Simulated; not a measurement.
# Electron bands of ZrB₂

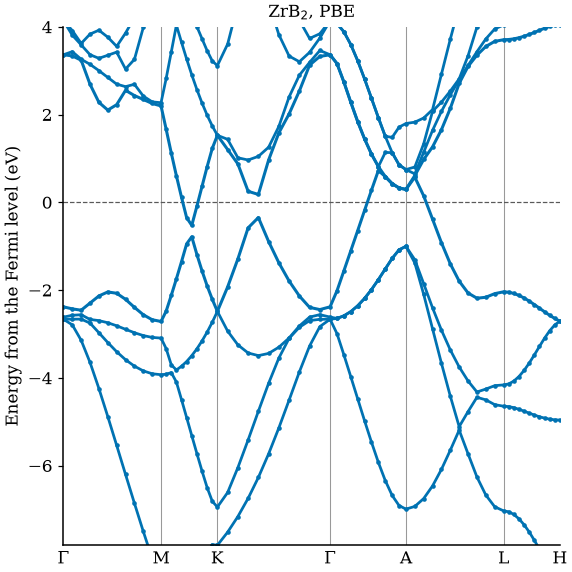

ZrB₂ (space group P6/mmm, No. 191), with a = 3.170 Å and c = 3.533 Å. These bands were computed with PBE (a plane-wave cutoff of 420 eV and 18 × 18 × 12 k-points). Dots are the computed points. Zero is the Fermi level.

Two bands cross the Fermi level on these lines, so there is no gap. The lowest of them runs from −2.72 eV at M to 0.72 eV between A and Γ (about 36 % of the way from A). Another, higher up, runs from −0.53 eV between K and M (about 45 % of the way from K) to 4.05 eV at H.

The run (SCF, bands and DOS, PBE, ZrB2, 3 atoms, k-mesh 18×18×12, cutoff 420 eV, dense mesh 24×24×16) took 16 s on 2 threads of Arm Neoverse N1, shared host.
